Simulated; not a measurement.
**Geometry relaxation of Ti12S (part 1 of 2)**

The run: geometry relaxation of Ti12S (slab, 13 atoms in the cell). Method and program: DFT PBE, scalar-relativistic, plane waves, PAW, PAW set soft_1, no spin polarisation.

The structure derives from an entry of the Crystallography Open Database. The input holds or restrains some coordinates. Forces given for the steps count only the free coordinates.

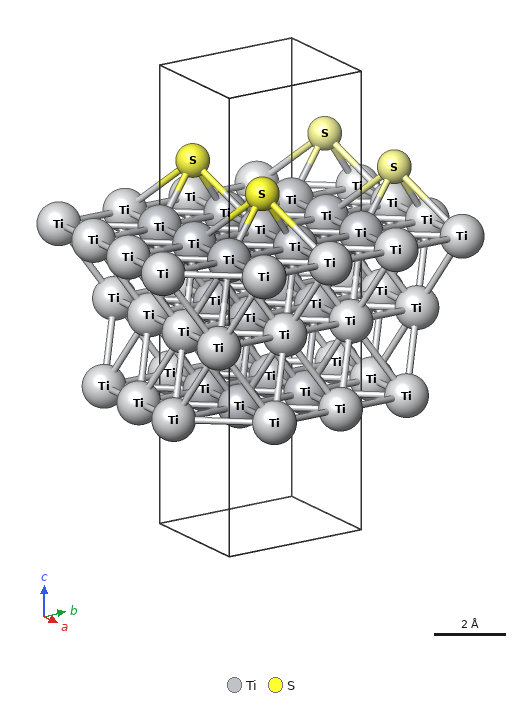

Figure 1. The input geometry (ball-and-stick view of the cell of the calculation, with the vacuum cut short, seen slightly off an axis; neighbours outside the cell are drawn fainter). An atom can appear more than once, as a periodic image.

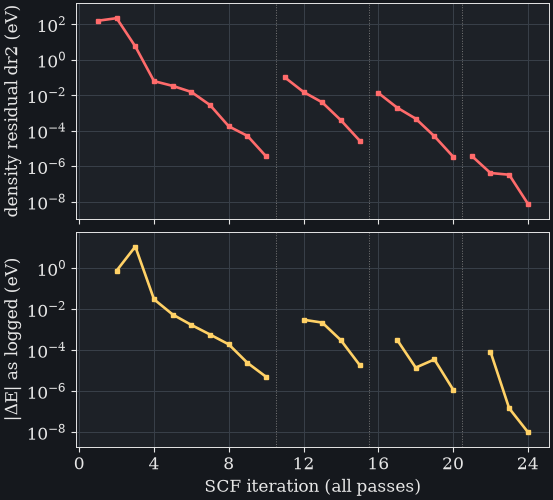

Figure 2. Convergence of the self-consistent field: density residual dr2 and size of the energy change against the SCF iteration. The dotted lines part the SCF passes of the relaxation: geometry steps, rejected trials and re-solves on a re-selected basis. The passes take 10, 5, 5 and 4 iterations.

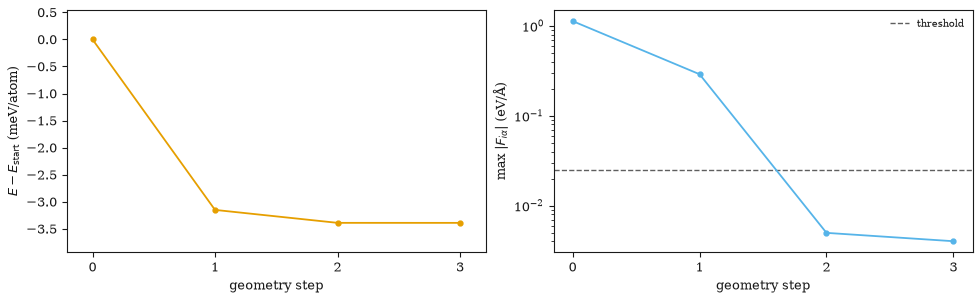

Figure 3. Progress of the restrained relaxation, step by step (the first geometry is step 0 here and step 1 in the log).

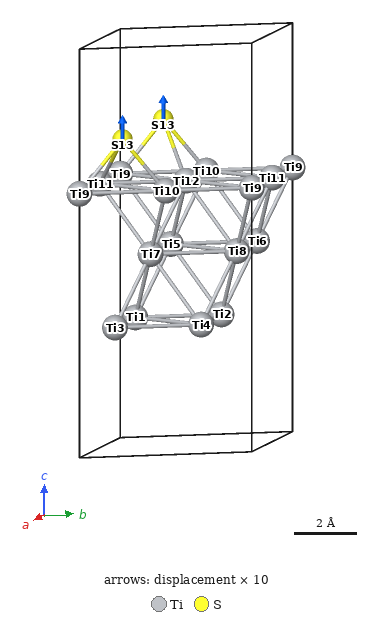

Figure 4. The starting structure with the displacements as blue arrows, magnified 10 times (ball-and-stick view of the cell of the calculation, with the vacuum cut short, seen slightly off an axis). Over 3 geometry steps the energy falls by 3.4 meV per atom. The largest force component goes from 1.1 to 0.004 eV/Å. S13 moves most: 0.080 Å. Ti stays in place. The cell doesn't change. Among the contacts that change: Ti10–S13 2.252 → 2.314 Å, Ti11–S13 3.049 → 3.095 Å. Among the angles that change: Ti9–S13–Ti10 80.4° → 77.9°, Ti11–S13–Ti12 111.3° → 108.9°. (Atoms are counted from 1 in the order of the input.)

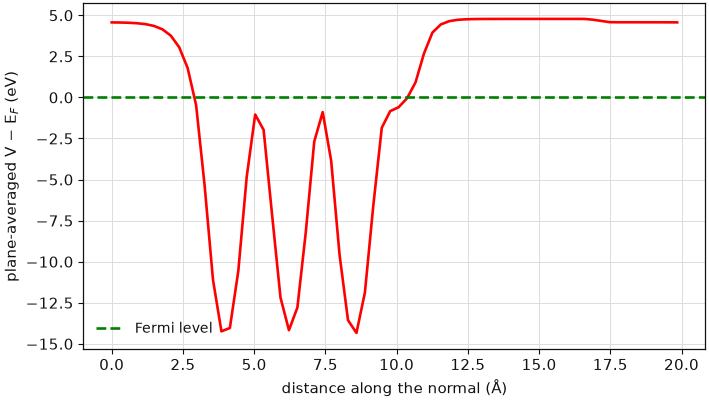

Figure 5. Plane average of the electrostatic potential energy of an electron across the cell, from the Fermi level. The vacuum level lies 4.78 eV above the Fermi level on the upper side and 4.58 eV on the lower.

The input that produced these results follows, with the program's output.

### Input
```yaml
crystal:
  lattice:
    - [5.815089385, 0.0, 0.0]
    - [-2.9075446925, 5.0360151327, 0.0]
    - [0.0, 0.0, 19.993525882]
  atoms:
    - { symbol: Ti, position: [0.3333333333, 0.1666666667, 0.2000647621] }
    - { symbol: Ti, position: [0.3333333333, 0.6666666667, 0.2000647621] }
    - { symbol: Ti, position: [0.8333333333, 0.1666666667, 0.2000647621] }
    - { symbol: Ti, position: [0.8333333333, 0.6666666667, 0.2000647621] }
    - { symbol: Ti, position: [0.1666666667, 0.3333333333, 0.3124429305] }
    - { symbol: Ti, position: [0.1666666667, 0.8333333333, 0.3124429305] }
    - { symbol: Ti, position: [0.6666666667, 0.3333333333, 0.3124429305] }
    - { symbol: Ti, position: [0.6666666667, 0.8333333333, 0.3124429305] }
    - { symbol: Ti, position: [0.0, 0.0, 0.4248138088] }
    - { symbol: Ti, position: [0.0, 0.5, 0.4248138088] }
    - { symbol: Ti, position: [0.5, 0.0, 0.4248138088] }
    - { symbol: Ti, position: [0.5, 0.5, 0.4248138088] }
    - { symbol: S, position: [0.0, 0.25, 0.5108416566] }
basis:
  ecutwfc: 420
kpoints:
  mp_grid: { grid: [6, 6, 1] }
hamiltonian:
  xc: pbe
  pseudopotentials: { kind: paw, paw: { folder: soft_1 } }
scf:
  occupations: { method: gaussian, width: 0.1 }
output:
  forces: true
  eigenvalues: true
relax:
  adjacent_minimum: "off"
  f_tol: 0.025
  max_steps: 16
  constraints:
    - { sites: [0, 1, 2, 3, 4, 5, 6, 7, 8, 9, 10, 11] }
    - { sites: [12], fix: xy }
efield:
  axis: 3
  dipole_correction: true
  ramp_width: 0.04
```

Command:
```bash
dft run input.yaml --threads 2 --pin off --max-ram 6144MiB --backend cpu --events-out ev --progress --plain --runs-dir out
```

### Output
```
Engine: dft, x86_64-unknown-linux-gnu
Pseudopotentials: kind: paw
Pseudopotential: Ti, paw, valence charge 12, recommended cutoff 420 eV (normal), [file]
Pseudopotential: S, paw, valence charge 6, recommended cutoff 420 eV (normal), [file]
Functional definition: PBE
  parameter kappa = 0.804
  parameter beta = 0.06672455060314922
  exchange = pbe_x(kappa = kappa, mu = beta*pi^2/3)
  correlation = pbe_c(beta = beta)
Crystal: 13 atoms, lattice volume = 585.508 Å³
Basis set: ecut = 420 eV, 11479 PW (Γ), exchange–correlation on 80×80×270 points (8 copies of the dense FFT grid, shifted against one another)
Bands: 90, of which v1, the nominal top of the filled ones, is band 75 counted from 1 (74 counted from 0)
Symmetry: 2 space group operations
Space group: Cm (ITA 8), of the structure as read, at distance tolerance 8.4e-5 Å
k-points: 13 of 36 (time reversal used)
Non-local potential: Ti, projectors of the file, l = 0: 3, l = 1: 2, l = 2: 3, l = 3: 1
Non-local potential: S, projectors of the file, l = 0: 2, l = 1: 2, l = 2: 1
PAW form: soft (Blöchl's): semilocal exchange-correlation on the pseudo side does not see the compensation charge
PAW one-centre angular grid: Ti, 590 points (default); XC on 64 Gauss nodes
PAW one-centre angular grid: S, 110 points (default); XC on 64 Gauss nodes
Initial density: superposition of atomic densities (neutral atoms: chi_scale 0, normalization atom)
Initial wavefunctions: pseudopotential atomic-orbital guess
Functional: x = pbe(κ = 0.804, μ = 0.2195149727645171), c = pbe(β = 0.06672455060314922)
SCF iter   1: F=—  HF=-30906.069226 eV  |F-HF|=—  |Δ(HF+E_count)|=         —  Δρ=5.80e-2  dr2=1.61e2  ethr=3.10e-3  p=-0.000 e·Å  D=-1.69e-6 V/Å  ΔV_dip=0.00 eV  dr2_dipole=4.30e0  V_vac-E_F(+/−)=8.00/8.00 eV  ⟨swp⟩=10.2  Hψ=5882  notcnv=0
efield: sawtooth ramp at fractional position 0.8355 (placed from the atoms, in the widest stretch of the axis that holds none; the zero of the levels goes with the place), width 0.0400; the density the first Hamiltonian is built on has a dipole p = -0.000 e·Å; the dipole correction subtracts the counter field D = -1.69e-6 V/Å, which shifts the + side's vacuum level by +0.00 eV against the − side's; the planar-averaged density in the ramp window peaks in size at 1.6e-6 e/Å³
preconditioner: auto → LDOS  [metal: Δε(μ)=0.027 eV  Ē_g=3.183 eV  σ=0.100 eV  W_gap=0.15  n_scr=84 (ndim 8)  ℏωp=11.3 eV  f_vac=0.525  D(μ)=13.60/eV (n_scr^D=78)  β→1.0]
SCF iter   2: F=—  HF=-30905.303335 eV  |F-HF|=—  |Δ(HF+E_count)|=   7.66e-1  Δρ=5.68e-2  dr2=2.24e2  ethr=3.10e-3  p=-0.211 e·Å  D=-6.53e-2 V/Å  ΔV_dip=1.31 eV  dr2_dipole=2.58e1  V_vac-E_F(+/−)=2.56/1.25 eV  ⟨swp⟩=7.9  Hψ=4341  notcnv=1  defer=50
SCF iter   3: F=—  HF=-30893.805586 eV  |F-HF|=—  |Δ(HF+E_count)|=    1.15e1  Δρ=1.15e-2  dr2=5.72e0  ethr=3.10e-3  p=-0.031 e·Å  D=-9.72e-3 V/Å  ΔV_dip=0.19 eV  dr2_dipole=2.15e0  V_vac-E_F(+/−)=5.09/4.90 eV  ⟨swp⟩=5.5  Hψ=3160  notcnv=0  defer=55
SCF iter   4: F=—  HF=-30893.775052 eV  |F-HF|=—  |Δ(HF+E_count)|=   3.05e-2  Δρ=3.09e-3  dr2=6.37e-2  ethr=3.10e-3  p=0.011 e·Å  D=3.49e-3 V/Å  ΔV_dip=-0.07 eV  dr2_dipole=1.88e-3  V_vac-E_F(+/−)=4.77/4.84 eV  ⟨swp⟩=2.9  Hψ=1503  notcnv=0  defer=39
SCF iter   5: F=—  HF=-30893.780565 eV  |F-HF|=—  |Δ(HF+E_count)|=   5.51e-3  Δρ=1.34e-3  dr2=3.44e-2  ethr=4.25e-5  p=-0.007 e·Å  D=-2.26e-3 V/Å  ΔV_dip=0.05 eV  dr2_dipole=1.64e-4  V_vac-E_F(+/−)=4.80/4.76 eV  ⟨swp⟩=4.5  Hψ=2695  notcnv=0  defer=40
SCF iter   6: F=—  HF=-30893.782278 eV  |F-HF|=—  |Δ(HF+E_count)|=   1.71e-3  Δρ=6.38e-4  dr2=1.56e-2  ethr=2.29e-5  p=-0.012 e·Å  D=-3.73e-3 V/Å  ΔV_dip=0.07 eV  dr2_dipole=4.73e-3  V_vac-E_F(+/−)=4.73/4.65 eV  ⟨swp⟩=2.2  Hψ=1571  notcnv=0  defer=40
SCF iter   7: F=—  HF=-30893.782858 eV  |F-HF|=—  |Δ(HF+E_count)|=   5.80e-4  Δρ=2.78e-4  dr2=2.84e-3  ethr=1.04e-5  p=-0.014 e·Å  D=-4.42e-3 V/Å  ΔV_dip=0.09 eV  dr2_dipole=9.73e-4  V_vac-E_F(+/−)=4.70/4.61 eV  ⟨swp⟩=1.8  Hψ=1283  notcnv=0  defer=40
SCF iter   8: F=—  HF=-30893.783050 eV  |F-HF|=—  |Δ(HF+E_count)|=   1.92e-4  Δρ=1.16e-4  dr2=1.81e-4  ethr=1.89e-6  p=-0.015 e·Å  D=-4.49e-3 V/Å  ΔV_dip=0.09 eV  dr2_dipole=3.99e-5  V_vac-E_F(+/−)=4.68/4.59 eV  ⟨swp⟩=2.2  Hψ=1495  notcnv=0  defer=40
SCF iter   9: F=—  HF=-30893.783074 eV  |F-HF|=—  |Δ(HF+E_count)|=   2.40e-5  Δρ=4.13e-5  dr2=5.24e-5  ethr=1.21e-7  p=-0.015 e·Å  D=-4.73e-3 V/Å  ΔV_dip=0.09 eV  dr2_dipole=9.05e-6  V_vac-E_F(+/−)=4.68/4.58 eV  ⟨swp⟩=2.6  Hψ=1874  notcnv=0  defer=39
SCF iter  10: F=-30893.783078 eV  HF=-30893.783079 eV  |F-HF|=1.25e-6  |Δ(HF+E_count)|=   4.99e-6  Δρ=1.52e-5  dr2=3.64e-6  ethr=1.04e-8  p=-0.016 e·Å  D=-4.82e-3 V/Å  ΔV_dip=0.10 eV  dr2_dipole=5.03e-7  V_vac-E_F(+/−)=4.67/4.58 eV  ⟨swp⟩=20.9  Hψ=6239  notcnv=0
SCF 1 converged in 10 iterations: F = -30893.783078 eV  dr2 = 3.64e-6
  greatest PAW one-centre occupation: 0.999 electrons in one spin orbital (limit 2), on the Ti atom at site 3 (counted from 0), in its partial waves of l = 0
relax step   1: F+E_penalty+E_count = -30893.78307760 eV  Δ(F+E_penalty+E_count) = +0.000e0 eV  max|allowed force component| = 1.132e0 eV/Å  Δτ_max = 0.0000 Å  (10 SCF iters, dr2 threshold 1.56e-5 eV, accepted)
Initial density: handed on by an earlier stage of this run
Initial wavefunctions: those handed on with the density
iter 1 solved again at ethr=7.24e-5 eV; its pass at ethr=3.10e-3 eV (dr2=1.09e-1 eV) is discarded
SCF iter   1: F=—  HF=-30893.829674 eV  |F-HF|=—  |Δ(HF+E_count)|=         —  Δρ=1.93e-3  dr2=1.03e-1  ethr=7.24e-5  p=-0.016 e·Å  D=-4.82e-3 V/Å  ΔV_dip=0.10 eV  dr2_dipole=1.44e-2  V_vac-E_F(+/−)=4.67/4.57 eV  ⟨swp⟩=1.9  Hψ=2982  notcnv=0  defer=35
efield: sawtooth ramp at fractional position 0.8355 (handed on by an earlier solve), width 0.0400; the density the first Hamiltonian is built on has a dipole p = -0.016 e·Å; the dipole correction subtracts the counter field D = -4.82e-3 V/Å, which shifts the + side's vacuum level by +0.10 eV against the − side's; the planar-averaged density in the ramp window peaks in size at 5.2e-6 e/Å³
preconditioner: auto → LDOS  [metal: Δε(μ)=0.011 eV  Ē_g=2.742 eV  σ=0.100 eV  W_gap=0.06  n_scr=84 (ndim 8)  ℏωp=11.3 eV  f_vac=0.541  D(μ)=25.73/eV (n_scr^D=238)  β→1.0]
SCF iter   2: F=—  HF=-30893.826601 eV  |F-HF|=—  |Δ(HF+E_count)|=   3.07e-3  Δρ=1.12e-3  dr2=1.56e-2  ethr=6.88e-5  p=-0.035 e·Å  D=-1.08e-2 V/Å  ΔV_dip=0.22 eV  dr2_dipole=1.63e-3  V_vac-E_F(+/−)=4.79/4.58 eV  ⟨swp⟩=2.1  Hψ=1480  notcnv=0  defer=35
SCF iter   3: F=—  HF=-30893.824373 eV  |F-HF|=—  |Δ(HF+E_count)|=   2.23e-3  Δρ=4.18e-4  dr2=4.05e-3  ethr=1.04e-5  p=-0.025 e·Å  D=-7.82e-3 V/Å  ΔV_dip=0.16 eV  dr2_dipole=3.23e-4  V_vac-E_F(+/−)=4.73/4.58 eV  ⟨swp⟩=3.0  Hψ=1721  notcnv=0  defer=35
SCF iter   4: F=—  HF=-30893.824067 eV  |F-HF|=—  |Δ(HF+E_count)|=   3.06e-4  Δρ=1.20e-4  dr2=3.97e-4  ethr=2.70e-6  p=-0.027 e·Å  D=-8.45e-3 V/Å  ΔV_dip=0.17 eV  dr2_dipole=4.98e-5  V_vac-E_F(+/−)=4.75/4.58 eV  ⟨swp⟩=2.0  Hψ=1520  notcnv=0  defer=35
SCF iter   5: F=-30893.824025 eV  HF=-30893.824048 eV  |F-HF|=2.32e-5  |Δ(HF+E_count)|=   1.90e-5  Δρ=4.02e-5  dr2=2.85e-5  ethr=5.34e-8  p=-0.028 e·Å  D=-8.63e-3 V/Å  ΔV_dip=0.17 eV  dr2_dipole=2.27e-6  V_vac-E_F(+/−)=4.75/4.58 eV  ⟨swp⟩=13.2  Hψ=5403  notcnv=0
SCF 2 converged in 5 iterations: F = -30893.824025 eV  dr2 = 2.85e-5
relax step   2: F+E_penalty+E_count = -30893.82402493 eV  Δ(F+E_penalty+E_count) = -4.095e-2 eV  max|allowed force component| = 2.899e-1 eV/Å  Δτ_max = 0.0585 Å  (5 SCF iters, dr2 threshold 8.01e-5 eV, accepted)
SCF iter   1: F=—  HF=-30893.827516 eV  |F-HF|=—  |Δ(HF+E_count)|=         —  Δρ=7.01e-4  dr2=1.38e-2  ethr=9.20e-5  p=-0.028 e·Å  D=-8.63e-3 V/Å  ΔV_dip=0.17 eV  dr2_dipole=1.82e-3  V_vac-E_F(+/−)=4.75/4.57 eV  ⟨swp⟩=2.0  Hψ=1651  notcnv=0
efield: sawtooth ramp at fractional position 0.8355 (handed on by an earlier solve), width 0.0400; the density the first Hamiltonian is built on has a dipole p = -0.028 e·Å; the dipole correction subtracts the counter field D = -8.63e-3 V/Å, which shifts the + side's vacuum level by +0.17 eV against the − side's; the planar-averaged density in the ramp window peaks in size at 5.3e-6 e/Å³
preconditioner: auto → LDOS  [metal: Δε(μ)=0.011 eV  Ē_g=2.732 eV  σ=0.100 eV  W_gap=0.06  n_scr=84 (ndim 8)  ℏωp=11.3 eV  f_vac=0.540  D(μ)=25.76/eV (n_scr^D=238)  β→1.0]
SCF iter   2: F=—  HF=-30893.827189 eV  |F-HF|=—  |Δ(HF+E_count)|=   3.26e-4  Δρ=4.04e-4  dr2=2.07e-3  ethr=9.23e-6  p=-0.036 e·Å  D=-1.10e-2 V/Å  ΔV_dip=0.22 eV  dr2_dipole=2.36e-4  V_vac-E_F(+/−)=4.80/4.58 eV  ⟨swp⟩=2.6  Hψ=1703  notcnv=0
SCF iter   3: F=—  HF=-30893.827175 eV  |F-HF|=—  |Δ(HF+E_count)|=   1.41e-5  Δρ=1.46e-4  dr2=4.91e-4  ethr=1.38e-6  p=-0.032 e·Å  D=-9.85e-3 V/Å  ΔV_dip=0.20 eV  dr2_dipole=3.77e-5  V_vac-E_F(+/−)=4.77/4.58 eV  ⟨swp⟩=3.0  Hψ=1745  notcnv=0
SCF iter   4: F=—  HF=-30893.827140 eV  |F-HF|=—  |Δ(HF+E_count)|=   3.54e-5  Δρ=4.27e-5  dr2=5.00e-5  ethr=3.27e-7  p=-0.033 e·Å  D=-1.01e-2 V/Å  ΔV_dip=0.20 eV  dr2_dipole=6.13e-6  V_vac-E_F(+/−)=4.78/4.58 eV  ⟨swp⟩=2.0  Hψ=1491  notcnv=0
SCF iter   5: F=-30893.827136 eV  HF=-30893.827139 eV  |F-HF|=2.42e-6  |Δ(HF+E_count)|=   1.20e-6  Δρ=1.44e-5  dr2=3.58e-6  ethr=3.50e-9  p=-0.033 e·Å  D=-1.02e-2 V/Å  ΔV_dip=0.20 eV  dr2_dipole=2.42e-7  V_vac-E_F(+/−)=4.78/4.58 eV  ⟨swp⟩=11.6  Hψ=5331  notcnv=0
SCF 3 converged in 5 iterations: F = -30893.827136 eV  dr2 = 3.58e-6
relax step   3: F+E_penalty+E_count = -30893.82713639 eV  Δ(F+E_penalty+E_count) = -3.111e-3 eV  max|allowed force component| = 4.972e-3 eV/Å  Δτ_max = 0.0214 Å  (5 SCF iters, dr2 threshold 5.25e-6 eV, accepted)
iter 1 solved again at ethr=2.59e-9 eV; its pass at ethr=3.10e-3 eV (dr2=3.88e-6 eV) is discarded
```

Timing: the PBE relaxation behind this (13 atoms in its input) took 69 s on 2 threads of Intel Xeon 6975P-C (Granite Rapids), with a peak memory of 1.2 GiB. The host was shared, and the program was a development build.
